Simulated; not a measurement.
## C$_{10}$H$_{22}$N$_{2}$Sn: molecular dynamics (part 1 of 2)

C$_{10}$H$_{22}$N$_{2}$Sn (SnMe2(pyrrolidide)2), computed with RKS r2SCAN-d3bj/def2-SVP.

The geometry comes from this level: r2SCAN-D4/def2-SVP. Figures and captions count atoms from 1; the log counts them from 0 in places.

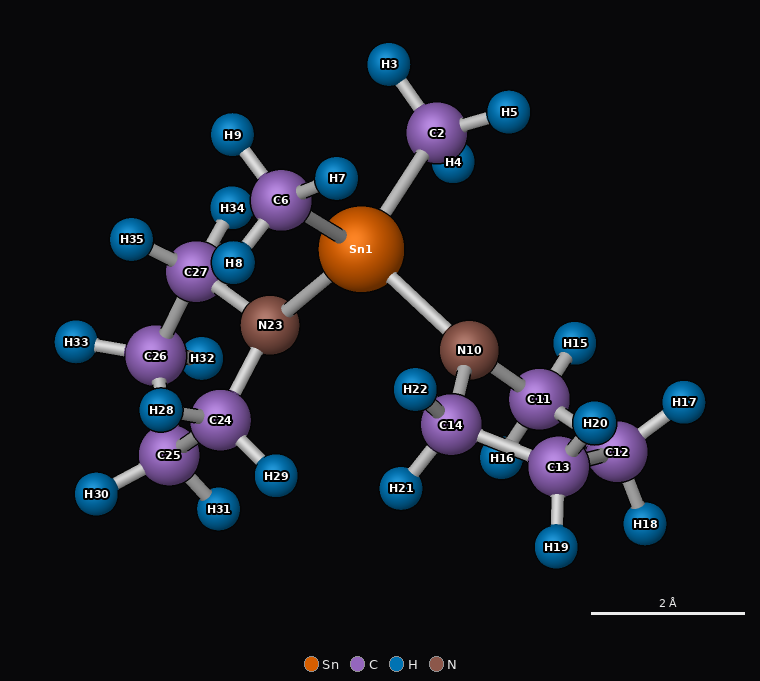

Fig. 1: The input geometry (ball-and-stick view, seen at a tilt; atoms are numbered from 1 in the order of the input). Sticks mark near contacts.

**Input file**
```yaml
crystal:
  periodic: [false, false, false]
  atoms:
    - {symbol: Sn, position_ang: [1.025677, 0.027737, 0.770107]}
    - {symbol: C, position_ang: [0.901873, 0.017352, 2.913425]}
    - {symbol: H, position_ang: [1.651217, -0.660517, 3.347342]}
    - {symbol: H, position_ang: [-0.100919, -0.318396, 3.215127]}
    - {symbol: H, position_ang: [1.074294, 1.032842, 3.298382]}
    - {symbol: C, position_ang: [3.009327, 0.063540, -0.080858]}
    - {symbol: H, position_ang: [3.460116, 1.053891, 0.080995]}
    - {symbol: H, position_ang: [2.960071, -0.136770, -1.161093]}
    - {symbol: H, position_ang: [3.642080, -0.700396, 0.393922]}
    - {symbol: N, position_ang: [0.098045, 1.718582, 0.089355]}
    - {symbol: C, position_ang: [-1.266114, 2.046096, 0.467418]}
    - {symbol: C, position_ang: [-1.447612, 3.490454, -0.049551]}
    - {symbol: C, position_ang: [-0.407087, 3.622361, -1.191159]}
    - {symbol: C, position_ang: [0.256689, 2.231281, -1.259862]}
    - {symbol: H, position_ang: [-1.413916, 1.956191, 1.557695]}
    - {symbol: H, position_ang: [-2.016783, 1.379866, -0.019246]}
    - {symbol: H, position_ang: [-1.233859, 4.213490, 0.752657]}
    - {symbol: H, position_ang: [-2.478736, 3.673654, -0.390779]}
    - {symbol: H, position_ang: [-0.861544, 3.908104, -2.153051]}
    - {symbol: H, position_ang: [0.344684, 4.386760, -0.940769]}
    - {symbol: H, position_ang: [-0.272879, 1.612431, -2.023795]}
    - {symbol: H, position_ang: [1.318987, 2.273632, -1.555735]}
    - {symbol: N, position_ang: [-0.104193, -1.581982, 0.145513]}
    - {symbol: C, position_ang: [-0.433660, -1.753602, -1.259919]}
    - {symbol: C, position_ang: [-1.375794, -2.978787, -1.264888]}
    - {symbol: C, position_ang: [-1.016856, -3.742838, 0.034889]}
    - {symbol: C, position_ang: [0.139534, -2.924648, 0.644207]}
    - {symbol: H, position_ang: [0.459480, -1.977257, -1.893121]}
    - {symbol: H, position_ang: [-0.905677, -0.845103, -1.672147]}
    - {symbol: H, position_ang: [-1.238451, -3.592238, -2.169400]}
    - {symbol: H, position_ang: [-2.427047, -2.653215, -1.244828]}
    - {symbol: H, position_ang: [-1.874206, -3.751246, 0.725338]}
    - {symbol: H, position_ang: [-0.728579, -4.789841, -0.149585]}
    - {symbol: H, position_ang: [0.149777, -2.949891, 1.748058]}
    - {symbol: H, position_ang: [1.112053, -3.351506, 0.295327]}
basis:
  gaussian: {orbitals: def2-SVP}
hamiltonian: {xc: {name: r2SCAN}, dispersion: d3bj}
md: {timestep: 0.5 fs, n_steps: 15, ensemble: nve, temperature: 500, initial_velocities: maxwell_boltzmann, seed: 298}
scf: {omitted_lower_state_checks: [starts]}
```

Hardware: 2 CPU threads, shared host.

Launched with:
```bash
dft run in.yaml --threads 2 --pin off --events-out ev --progress --plain --max-ram 20480MiB --backend cuda --devices 0, --max-vram 18GiB
```

**What the program printed**
```
Warning: the engine holds no damping parameters fitted to this dispersion correction and functional, so the run takes those fitted to r2scan beside the three-body term, which d3bj leaves out (hamiltonian.dispersion, under Limitations)
Functional definition: r2SCAN
  name "r2SCAN"
  cite "Furness, Kaplan, Ning, Perdew & Sun, J. Phys. Chem. Lett. 11, 8208 (2020) doi:10.1021/acs.jpclett.0c02405"
  cite "Furness, Kaplan, Ning, Perdew & Sun, J. Phys. Chem. Lett. 11, 9248 (2020) doi:10.1021/acs.jpclett.0c03077"
  parent r2scan
  parameter k0 = 0.174
  parameter k1 = 0.065
  parameter a1 = 4.9479
  exchange = r2scan_x(k0 = k0, k1 = k1, a1 = a1)
  correlation = r2scan_c
these checks for a lower state are left out or cut short: starts
3491 factors; their error is unknown
mean field evaluation 1: about -19493.4949 eV, gradient 1.1e2 eV
mean field evaluation 2: about -19446.7151 eV, gradient 1.8e2 eV
mean field evaluation 4: about -19523.7048 eV, gradient 1.2e1 eV
mean field evaluation 8: about -19524.0724 eV, gradient 3.5e-1 eV
mean field evaluation 16: about -19523.8967 eV, gradient 1.0e-3 eV
mean field -19523.89665454 eV, -717.4899682820 hartree, gradient 4.6e-5 eV, S^2 0.000000; 0 other end points of the search recorded, 0 dependent functions left out
the calculation of the forces begins
reference -19523.89667239 eV, -717.4899689380 hartree; 59, 59 occupied and 245, 245 virtual orbitals, 3491 factors
md step     0: t =     0.00 fs  T =   500.0 K  F+E_penalty+E_count = -19524.23340715 eV  E_kin = 2.132790 eV  conserved = -19522.10061717 eV  (31 SCF iters)
these checks for a lower state are left out or cut short: starts, cluster_reference, orbital_swaps, neighbouring_geometries, increment
3491 factors; their error is unknown
mean field -19523.85414145 eV, -717.4884059546 hartree, gradient 1.6e-5 eV, S^2 0.000000; 0 other end points of the search recorded, 0 dependent functions left out
[... from here on the field's lines of each further geometry are left out, up to the last ...]
md step     1: t =     0.50 fs  T =   490.2 K  F+E_penalty+E_count = -19524.19090740 eV  E_kin = 2.090970 eV  conserved = -19522.09993751 eV  (32 SCF iters)
md step     2: t =     1.00 fs  T =   463.0 K  F+E_penalty+E_count = -19524.07314757 eV  E_kin = 1.974819 eV  conserved = -19522.09832887 eV  (32 SCF iters)
md step     3: t =     1.50 fs  T =   424.0 K  F+E_penalty+E_count = -19523.90492244 eV  E_kin = 1.808629 eV  conserved = -19522.09629353 eV  (32 SCF iters)
md step     4: t =     2.00 fs  T =   380.6 K  F+E_penalty+E_count = -19523.71783286 eV  E_kin = 1.623398 eV  conserved = -19522.09443458 eV  (32 SCF iters)
md step     5: t =     2.50 fs  T =   339.4 K  F+E_penalty+E_count = -19523.54094004 eV  E_kin = 1.447700 eV  conserved = -19522.09324050 eV  (32 SCF iters)
md step     6: t =     3.00 fs  T =   304.8 K  F+E_penalty+E_count = -19523.39313608 eV  E_kin = 1.300219 eV  conserved = -19522.09291694 eV  (32 SCF iters)
md step     7: t =     3.50 fs  T =   278.2 K  F+E_penalty+E_count = -19523.27982814 eV  E_kin = 1.186480 eV  conserved = -19522.09334829 eV  (32 SCF iters)
md step     8: t =     4.00 fs  T =   258.0 K  F+E_penalty+E_count = -19523.19456480 eV  E_kin = 1.100362 eV  conserved = -19522.09420288 eV  (33 SCF iters)
md step     9: t =     4.50 fs  T =   241.2 K  F+E_penalty+E_count = -19523.12408572 eV  E_kin = 1.028988 eV  conserved = -19522.09509801 eV  (33 SCF iters)
md step    10: t =     5.00 fs  T =   224.7 K  F+E_penalty+E_count = -19523.05437470 eV  E_kin = 0.958664 eV  conserved = -19522.09571042 eV  (33 SCF iters)
md step    11: t =     5.50 fs  T =   206.3 K  F+E_penalty+E_count = -19522.97591395 eV  E_kin = 0.880097 eV  conserved = -19522.09581657 eV  (33 SCF iters)
md step    12: t =     6.00 fs  T =   185.7 K  F+E_penalty+E_count = -19522.88734539 eV  E_kin = 0.792037 eV  conserved = -19522.09530853 eV  (33 SCF iters)
md step    13: t =     6.50 fs  T =   164.8 K  F+E_penalty+E_count = -19522.79715424 eV  E_kin = 0.702921 eV  conserved = -19522.09423276 eV  (33 SCF iters)
md step    14: t =     7.00 fs  T =   147.7 K  F+E_penalty+E_count = -19522.72274223 eV  E_kin = 0.629896 eV  conserved = -19522.09284583 eV  (33 SCF iters)
the calculation of the forces begins
reference -19522.34963444 eV, -717.4331163418 hartree; 59, 59 occupied and 245, 245 virtual orbitals, 3491 factors
these checks for a lower state are left out or cut short: starts
3491 factors; their error is unknown
mean field evaluation 128: about -19522.5053 eV, gradient 6.1e-4 eV
mean field -19522.34961680 eV, -717.4331156935 hartree, gradient 1.5e-5 eV, S^2 0.000000; 0 other end points of the search recorded, 0 dependent functions left out
the calculation of the forces begins
reference -19522.34963444 eV, -717.4331163418 hartree; 59, 59 occupied and 245, 245 virtual orbitals, 3491 factors
md step    15: t =     7.50 fs  T =   139.4 K  F+E_penalty+E_count = -19522.68614699 eV  E_kin = 0.594531 eV  conserved = -19522.09161638 eV  (33 SCF iters)
```

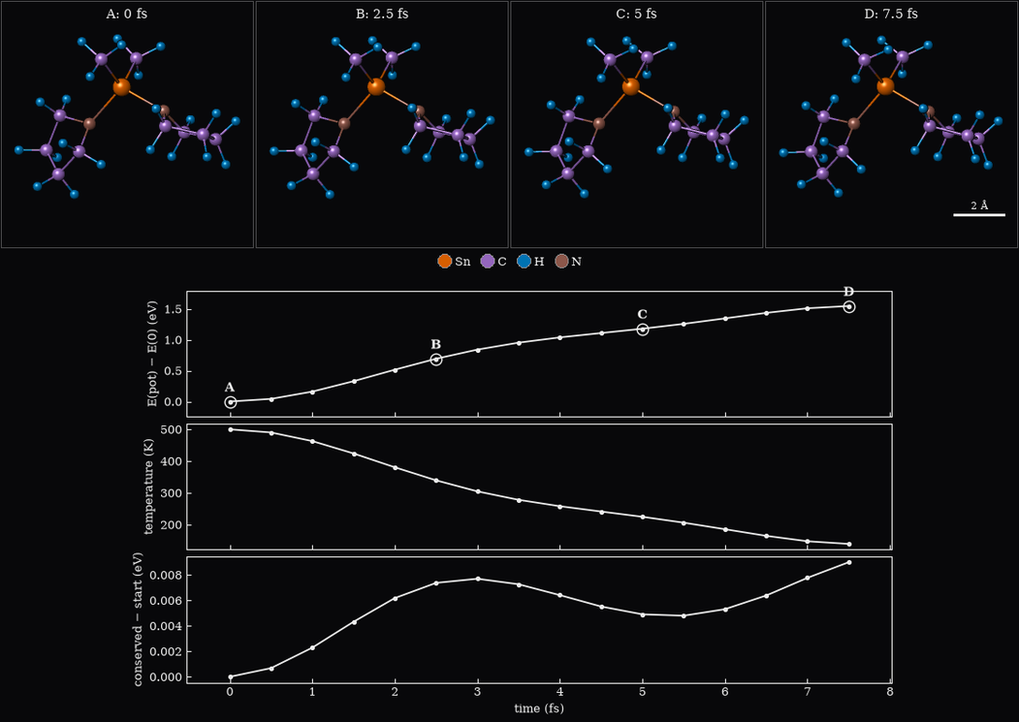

Fig. 2: Frames of the molecular dynamics (ball-and-stick, seen at a tilt) above the curves, on which the letters mark them. The trajectory kept here has 16 frames over 7.5 fs. The temperature starts at 500 K, ranges from 139 to 500 K and averages 196 K over the second half. The potential energy ends 1.547 eV above its first value. The conserved quantity stays within 0.009 eV. After an unweighted best fit of the last frame on the first, the root-mean-square displacement is 0.11 Å, and H29 has moved furthest (0.25 Å).

```
Total energy: -19522.68616463 eV, -717.4454835984 hartree
Atom 0 at     1.040297     0.017550     0.789543 Å, force    -0.432774     0.607543    -0.442951 eV/Å
Atom 1 at     0.926648     0.106217     2.948504 Å, force     1.225533    -0.590480     0.374025 eV/Å
Atom 2 at     1.538225    -0.729118     3.423043 Å, force     0.218403     1.329407    -0.431677 eV/Å
Atom 3 at    -0.023121    -0.304347     3.197942 Å, force    -1.718303     0.048771     0.154208 eV/Å
Atom 4 at     1.042096     1.131012     3.404814 Å, force     0.163436    -1.002376    -0.370606 eV/Å
Atom 5 at     3.007903     0.033067    -0.133809 Å, force    -1.947511     1.663452    -0.914745 eV/Å
Atom 6 at     3.235805     1.097672     0.040970 Å, force     0.716786    -0.251504     0.158128 eV/Å
Atom 7 at     2.880060    -0.071686    -1.233779 Å, force     0.229265    -0.391055     0.516391 eV/Å
Atom 8 at     3.603967    -0.686010     0.365230 Å, force     1.162498    -0.740507     0.380229 eV/Å
Atom 9 at     0.057639     1.747556     0.078838 Å, force     0.966816    -1.781156     1.635108 eV/Å
Atom 10 at    -1.295289     2.028382     0.504875 Å, force     0.914634     1.516508    -0.974132 eV/Å
Atom 11 at    -1.398928     3.450968    -0.075628 Å, force    -2.400599     0.927339    -0.619926 eV/Å
Atom 12 at    -0.448670     3.635358    -1.232588 Å, force     0.322197    -0.781116    -0.139656 eV/Å
Atom 13 at     0.234362     2.222700    -1.234569 Å, force    -1.480479     0.623302    -2.047444 eV/Å
Atom 14 at    -1.392811     2.046028     1.595645 Å, force    -0.156084    -0.318432     0.150077 eV/Å
Atom 15 at    -2.068530     1.435618     0.011227 Å, force    -0.387029    -0.765975     0.046633 eV/Å
Atom 16 at    -1.167972     4.194380     0.660839 Å, force    -0.184871     0.655031     0.924675 eV/Å
Atom 17 at    -2.396984     3.665804    -0.552102 Å, force     0.186924    -0.127820     1.123852 eV/Å
Atom 18 at    -1.013173     4.026846    -2.118093 Å, force     0.646546    -0.807113     0.067490 eV/Å
Atom 19 at     0.315580     4.370749    -1.017500 Å, force     0.424308     0.529152     0.242758 eV/Å
Atom 20 at    -0.321345     1.619731    -2.026589 Å, force     0.620886     0.069281     0.289072 eV/Å
Atom 21 at     1.266146     2.367745    -1.500813 Å, force     0.962048    -0.441160    -0.362519 eV/Å
Atom 22 at    -0.102490    -1.569591     0.142488 Å, force    -1.083263     0.372840    -0.904490 eV/Å
Atom 23 at    -0.405060    -1.766277    -1.289002 Å, force    -0.668595    -0.259401     0.729212 eV/Å
Atom 24 at    -1.349089    -2.972152    -1.259263 Å, force     0.360371     0.466570    -1.028614 eV/Å
Atom 25 at    -1.056746    -3.709772    -0.019096 Å, force    -0.180046    -1.426831     2.320047 eV/Å
Atom 26 at     0.102685    -2.952534     0.611029 Å, force     0.374604     2.194433     0.871317 eV/Å
Atom 27 at     0.494273    -2.122143    -1.799127 Å, force     0.545122     0.377140    -0.736200 eV/Å
Atom 28 at    -0.992939    -1.007003    -1.851976 Å, force     0.994484     0.492543     0.439908 eV/Å
Atom 29 at    -1.169935    -3.586447    -2.132791 Å, force    -0.167834    -0.316035    -0.629349 eV/Å
Atom 30 at    -2.357064    -2.629949    -1.261220 Å, force    -1.275631     0.345057    -0.203008 eV/Å
Atom 31 at    -1.912167    -3.679913     0.709055 Å, force     0.407728    -0.248761    -0.568227 eV/Å
Atom 32 at    -0.797845    -4.763721    -0.253140 Å, force    -0.095537     0.159544     0.472771 eV/Å
Atom 33 at     0.137889    -2.784637     1.746435 Å, force     0.231529    -1.321872    -1.166041 eV/Å
Atom 34 at     1.042247    -3.257832     0.120244 Å, force     0.504439    -0.806316     0.643684 eV/Å
Dipole moment:     0.182895    -0.139817     0.112974 e Å
Checks for a lower state left out: starts
```

Cost: the run behind this (35 atoms in its input) needed 50 s (wall time) on one NVIDIA H100 GPU, with 2 threads of AMD EPYC 7R13. The machine and GPU were shared with other jobs. The program was a development build.
